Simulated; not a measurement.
# BH₃ (triplet): wave-function methods side by side at distance B1–H3 = 1.473 Å, cc-pVDZ, part 2 of 2

Gaussian basis; cc-pVDZ, core rule «outside noble gas», up to 1 orbitals frozen. Earlier steps stand in the parts before.

### 9 CASSCF and MRCISD+Q, 4 electrons in 4 orbitals

in.yaml

```yaml
crystal:
  periodic: [false, false, false]
  atoms:
    - {symbol: B, position_ang: [-0.127636, 0.000010, 0.072515]}
    - {symbol: H, position_ang: [0.298674, 0.539088, -1.008424]}
    - {symbol: H, position_ang: [0.771741, -0.000061, 1.239069]}
    - {symbol: H, position_ang: [0.298591, -0.539133, -1.008425]}
basis:
  gaussian: {orbitals: cc-pVDZ}
magnetization: {spin_polarized: false, initial_magnetization: 2}
correlation: {method: fic_mrcisd_q, electrons: outside_noble_gas, active_space: {window: {electrons: 4, orbitals: 4}}}
```

Run with:

```console
$ dft run in.yaml --threads 1 --pin off --events-out ev --progress --plain --max-ram 2393MiB
```

The program printed (excerpt; [...] marks lines left out):

```text
Functional definition: HF
  name "HF"
  cite "Fock, Z. Phys. 61, 126 (1930) doi:10.1007/BF01340294"
  parent pbe
[...]
261 factors; integrals over basis functions are off by at most 1.3e-3 eV
[...]
mean field -713.84124526 eV, -26.2331819045 hartree, gradient 1.9e-6 eV, S^2 2.000000; 0 other end points of the search recorded, 0 dependent functions left out
reference -713.84124526 eV, -26.2331819045 hartree; 5, 3 occupied and 24, 26 virtual orbitals, 261 factors
state -714.39583816 eV, -26.2535628174 hartree
contracted CI cycle   1: correlation 0.00000000 eV, 0.0000000000 hartree, residual 1.21e1 eV
contracted CI cycle   2: correlation -2.37653181 eV, -0.0873359333 hartree, residual 2.04e0 eV
contracted CI cycle   3: correlation -2.45370394 eV, -0.0901719566 hartree, residual 4.95e-1 eV
contracted CI cycle   4: correlation -2.45838272 eV, -0.0903438986 hartree, residual 1.30e-1 eV
contracted CI cycle   5: correlation -2.45870045 eV, -0.0903555749 hartree, residual 4.10e-2 eV
contracted CI cycle   6: correlation -2.45873464 eV, -0.0903568314 hartree, residual 1.54e-2 eV
contracted CI cycle   7: correlation -2.45873923 eV, -0.0903570000 hartree, residual 4.69e-3 eV
contracted CI cycle   8: correlation -2.45873968 eV, -0.0903570165 hartree, residual 1.54e-3 eV
contracted CI cycle   9: correlation -2.45873972 eV, -0.0903570182 hartree, residual 4.65e-4 eV
state -714.39583816 eV, -26.2535628174 hartree; corrected -716.97762275 eV, -26.3484416510 hartree
Total energy: -716.97762275 eV, -26.3484416510 hartree
```

It took 0.33 s on 1 thread of Arm Neoverse V2, shared host.

From the report: 18 determinants; active occupations 1.96, 1.00, 1.00, 0.04.

### 10 CASSCF and NEVPT2, 4 electrons in 4 orbitals

Edit in.yaml of step 9 so:

```diff
@@ -10,2 +10,2 @@
 magnetization: {spin_polarized: false, initial_magnetization: 2}
-correlation: {method: fic_mrcisd_q, electrons: outside_noble_gas, active_space: {window: {electrons: 4, orbitals: 4}}}
+correlation: {method: sc_nevpt2, electrons: outside_noble_gas, active_space: {window: {electrons: 4, orbitals: 4}}}
```

Same command.

The program printed:

```text
Functional definition: HF
  name "HF"
  cite "Fock, Z. Phys. 61, 126 (1930) doi:10.1007/BF01340294"
  parent pbe
  exchange = exact_x
  correlation = 0
261 factors; integrals over basis functions are off by at most 1.3e-3 eV
mean field evaluation 1: about -712.8530 eV, gradient 1.0e1 eV
mean field evaluation 2: about -712.8537 eV, gradient 1.0e1 eV
mean field evaluation 4: about -713.8361 eV, gradient 5.9e-1 eV
mean field evaluation 8: about -713.8412 eV, gradient 3.2e-4 eV
mean field -713.84124526 eV, -26.2331819045 hartree, gradient 1.9e-6 eV, S^2 2.000000; 0 other end points of the search recorded, 0 dependent functions left out
reference -713.84124526 eV, -26.2331819045 hartree; 5, 3 occupied and 24, 26 virtual orbitals, 261 factors
state -714.39583816 eV, -26.2535628174 hartree
state -714.39583816 eV, -26.2535628174 hartree; corrected -716.32702322 eV, -26.3245325594 hartree
Total energy: -716.32702322 eV, -26.3245325594 hartree
```

Run time: 0.12 s. Hardware: 1 thread of Arm Neoverse V2, shared host.

From the report: 18 determinants; active occupations 1.96, 1.00, 1.00, 0.04.

### 11 CASSCF and MRCISD+Q, 6 electrons in 7 orbitals

Edit in.yaml of step 10 so:

```diff
@@ -10,2 +10,2 @@
 magnetization: {spin_polarized: false, initial_magnetization: 2}
-correlation: {method: sc_nevpt2, electrons: outside_noble_gas, active_space: {window: {electrons: 4, orbitals: 4}}}
+correlation: {method: fic_mrcisd_q, electrons: outside_noble_gas, active_space: {window: {electrons: 6, orbitals: 7}, shells: [{species: B, l: s, shell: 2}, {species: B, l: p, shell: 2}, {species: H, l: s, shell: 1}]}}
```

Same command.

The program printed (excerpt; [...] marks lines left out):

```text
Functional definition: HF
  name "HF"
  cite "Fock, Z. Phys. 61, 126 (1930) doi:10.1007/BF01340294"
  parent pbe
[...]
532 factors; integrals over basis functions are off by at most 2.0e-7 eV
[...]
mean field -713.84125139 eV, -26.2331821296 hartree, gradient 1.9e-6 eV, S^2 2.000000; 0 other end points of the search recorded, 0 dependent functions left out
reference -713.84125139 eV, -26.2331821296 hartree; 5, 3 occupied and 24, 26 virtual orbitals, 532 factors
state -715.18755699 eV, -26.2826579478 hartree
contracted CI cycle   1: correlation 0.00000000 eV, 0.0000000000 hartree, residual 1.02e1 eV
contracted CI cycle   2: correlation -1.65811295 eV, -0.0609345268 hartree, residual 2.09e0 eV
contracted CI cycle   3: correlation -1.72347483 eV, -0.0633365317 hartree, residual 4.11e-1 eV
contracted CI cycle   4: correlation -1.72623698 eV, -0.0634380387 hartree, residual 9.56e-2 eV
contracted CI cycle   5: correlation -1.72637598 eV, -0.0634431469 hartree, residual 2.23e-2 eV
contracted CI cycle   6: correlation -1.72638343 eV, -0.0634434210 hartree, residual 5.25e-3 eV
contracted CI cycle   7: correlation -1.72638384 eV, -0.0634434359 hartree, residual 1.27e-3 eV
contracted CI cycle   8: correlation -1.72638386 eV, -0.0634434368 hartree, residual 3.09e-4 eV
state -715.18755699 eV, -26.2826579478 hartree; corrected -716.97173794 eV, -26.3482253883 hartree
Total energy: -716.97173794 eV, -26.3482253883 hartree
Checks for a lower state left out: starts, orbital_swaps
```

It took 1.1 s on 1 thread of Arm Neoverse V2, shared host.

From the report: 600 determinants; active occupations 1.97, 1.96, 1.00, 1.00, 0.04, 0.02, 0.01.

### 12 CASSCF and NEVPT2, 6 electrons in 7 orbitals

in.yaml

```yaml
crystal:
  periodic: [false, false, false]
  atoms:
    - {symbol: B, position_ang: [-0.127636, 0.000010, 0.072515]}
    - {symbol: H, position_ang: [0.298674, 0.539088, -1.008424]}
    - {symbol: H, position_ang: [0.771741, -0.000061, 1.239069]}
    - {symbol: H, position_ang: [0.298591, -0.539133, -1.008425]}
basis:
  gaussian: {orbitals: cc-pVDZ}
magnetization: {spin_polarized: false, initial_magnetization: 2}
correlation: {method: sc_nevpt2, electrons: outside_noble_gas, active_space: {window: {electrons: 6, orbitals: 7}, shells: [{species: B, l: s, shell: 2}, {species: B, l: p, shell: 2}, {species: H, l: s, shell: 1}]}}
```

Launched as before.

The program printed:

```text
Functional definition: HF
  name "HF"
  cite "Fock, Z. Phys. 61, 126 (1930) doi:10.1007/BF01340294"
  parent pbe
  exchange = exact_x
  correlation = 0
532 factors; integrals over basis functions are off by at most 2.0e-7 eV
mean field evaluation 1: about -712.8530 eV, gradient 1.0e1 eV
mean field evaluation 2: about -712.8537 eV, gradient 1.0e1 eV
mean field evaluation 4: about -713.8361 eV, gradient 5.9e-1 eV
mean field evaluation 8: about -713.8413 eV, gradient 3.2e-4 eV
mean field -713.84125139 eV, -26.2331821296 hartree, gradient 1.9e-6 eV, S^2 2.000000; 0 other end points of the search recorded, 0 dependent functions left out
reference -713.84125139 eV, -26.2331821296 hartree; 5, 3 occupied and 24, 26 virtual orbitals, 532 factors
state -715.18755699 eV, -26.2826579478 hartree
state -715.18755699 eV, -26.2826579478 hartree; corrected -716.49982869 eV, -26.3308830433 hartree
Total energy: -716.49982869 eV, -26.3308830433 hartree
Checks for a lower state left out: starts, orbital_swaps
```

Wall time 0.66 s (1 thread of Arm Neoverse V2, shared host).

From the report: 600 determinants; active occupations 1.97, 1.96, 1.00, 1.00, 0.04, 0.02, 0.01.

### 13 Full CI

Edit in.yaml of step 12 so:

```diff
@@ -10,2 +10,2 @@
 magnetization: {spin_polarized: false, initial_magnetization: 2}
-correlation: {method: sc_nevpt2, electrons: outside_noble_gas, active_space: {window: {electrons: 6, orbitals: 7}, shells: [{species: B, l: s, shell: 2}, {species: B, l: p, shell: 2}, {species: H, l: s, shell: 1}]}}
+correlation: {method: fci, electrons: outside_noble_gas}
```

Launched as before.

The program printed:

```text
Functional definition: HF
  name "HF"
  cite "Fock, Z. Phys. 61, 126 (1930) doi:10.1007/BF01340294"
  parent pbe
  exchange = exact_x
  correlation = 0
532 factors; integrals over basis functions are off by at most 2.0e-7 eV
mean field evaluation 1: about -712.8530 eV, gradient 1.0e1 eV
mean field evaluation 2: about -712.8537 eV, gradient 1.0e1 eV
mean field evaluation 4: about -713.8361 eV, gradient 5.9e-1 eV
mean field evaluation 8: about -713.8413 eV, gradient 3.2e-4 eV
mean field -713.84125139 eV, -26.2331821296 hartree, gradient 1.9e-6 eV, S^2 2.000000; 0 other end points of the search recorded, 0 dependent functions left out
mean field evaluation 16: about -713.9038 eV, gradient 5.1e-1 eV
1 core orbitals not correlated: weight in the atoms' cores, before any rotation towards them, 1.000 or more for the frozen orbitals, at most 0.000 for the correlated occupied ones
reference -713.84125139 eV, -26.2331821296 hartree; 4, 2 occupied and 24, 26 virtual orbitals, 532 factors
state -716.97603404 eV, -26.3483832672 hartree
Total energy: -716.97603404 eV, -26.3483832672 hartree
```

Run time: 20 s. Hardware: 1 thread of Arm Neoverse V2, shared host; peak memory 0.59 GiB.

From the report: 5,365,800 determinants, symmetry A''.

### 14 Natural occupations

Natural occupations of the FCI state about the gap (report; correlated orbitals 1 to 10): 1.957, 1.938, 0.989, 0.988, 0.038, 0.021, 0.018, 0.009, 0.007, 0.006. The count of effectively unpaired electrons, Σ n²(2 − n)², is 2.03; a single determinant of this spin has 2.

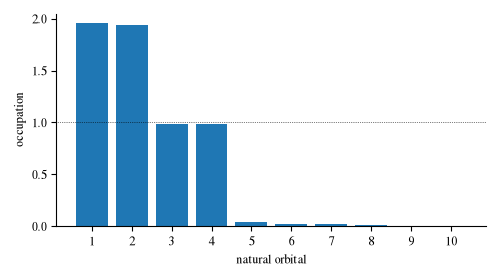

Natural occupations of the FCI state.

### 15 All levels against the top one

The yardstick is full CI for this spin, exact in this basis with these frozen cores. Rows without a time come out of other runs: HF, MP2 and CCSD of CCSD(T), CCSDT of CCSDT(Q), CASSCF and MRCISD of the multireference runs. The times of RCCSD(T), UCCSD(T) include forces.

Differences are taken before rounding.

```tsv
method	energy from the lowest RHF (kJ/mol)	from FCI (kJ/mol)	time
RHF	0.0	+302.5	
UHF	-7.2	+295.2	
RMP2	-233.9	+68.6	
UMP2	-233.5	+68.9	
CISD	-287.2	+15.3	0.33 s
RCCSD	-294.5	+7.9	
UCCSD	-294.6	+7.8	
RCCSD(T)	-300.7	+1.8	0.54 s
UCCSD(T)	-300.7	+1.8	0.57 s
BCCD(T)	-300.6	+1.8	0.36 s
RCCSDT	-302.3	+0.2	
UCCSDT	-302.3	+0.1	
RCCSDT(Q)	-302.4	0.0	2.3 s
UCCSDT(Q)	-302.5	0.0	2.1 s
CASSCF pair	-53.5	+249.0	
NEVPT2 pair	-239.8	+62.6	0.12 s
MRCISD pair	-290.7	+11.7	
MRCISD+Q pair	-302.6	-0.2	0.33 s
CASSCF valence	-129.9	+172.6	
NEVPT2 valence	-256.5	+45.9	0.66 s
MRCISD valence	-296.5	+6.0	
MRCISD+Q valence	-302.0	+0.4	1.1 s
FCI	-302.5	0	20 s
```

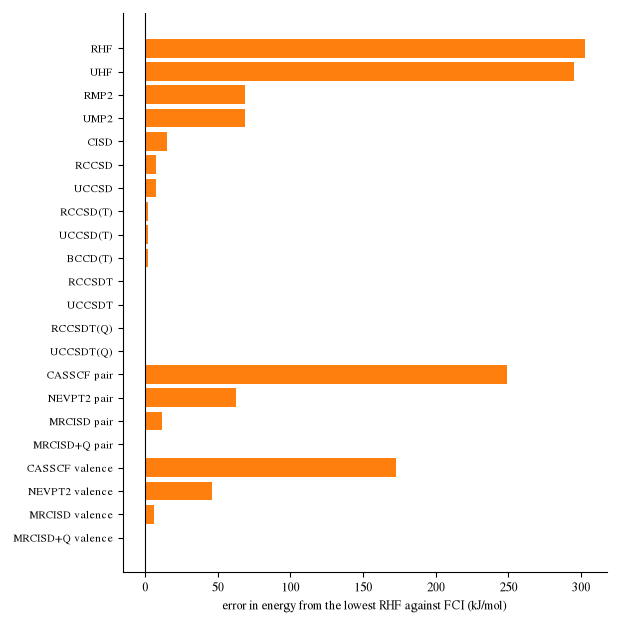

Deviations from FCI, method by method.

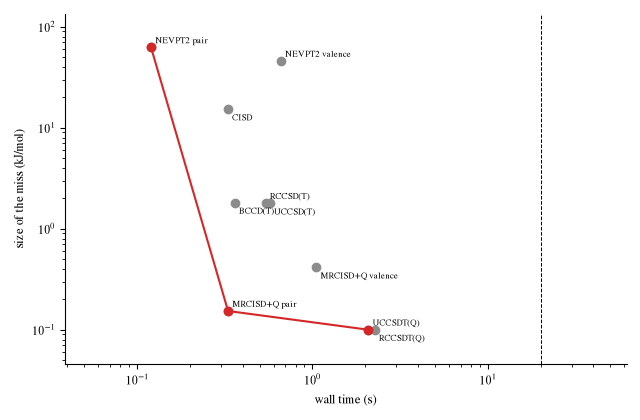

Accuracy for the time spent; red marks the levels that beat every quicker one drawn (of those quicker than the yardstick), and the dashed line is the time of FCI. Misses under 0.1 kJ/mol are drawn at that value. Times are from a shared host. Runs this short are mostly start-up, so their order is noise.

### 16 Outcome

What follows sums up all 2 parts.

| quantity | value |
| --- | --- |
| FCI below the RHF energy | -3.1348 eV |
| RMP2 from FCI | +68.6 kJ/mol |
| UMP2 from FCI | +68.9 kJ/mol |
| RCCSD from FCI | +7.9 kJ/mol |
| RCCSD(T) from FCI | +1.8 kJ/mol |
| UCCSD(T) from FCI | +1.8 kJ/mol |
| RCCSDT(Q) from FCI | 0.0 kJ/mol |
| UCCSDT(Q) from FCI | 0.0 kJ/mol |
| NEVPT2 pair from FCI | +62.6 kJ/mol |
| MRCISD+Q pair from FCI | -0.2 kJ/mol |
| NEVPT2 valence from FCI | +45.9 kJ/mol |
| levels within 1 kcal/mol (43 meV) | RCCSD(T), UCCSD(T), BCCD(T), RCCSDT, UCCSDT, RCCSDT(Q), UCCSDT(Q), MRCISD+Q pair, MRCISD+Q valence |
| T1 diagnostic | 0.017 |
| effectively unpaired electrons | 2.03 |

**Reading.** RCCSD(T) lands +1.8 kJ/mol from the yardstick (0.6 % of the correlation energy). One determinant dominates. Of the multireference levels listed MRCISD+Q pair comes nearest in total energy (-0.2 kJ/mol), which doesn't show that its space is the better one. These misses are within one basis, not against nature; the frozen cores of restricted and unrestricted runs differ, which can shift their rows.
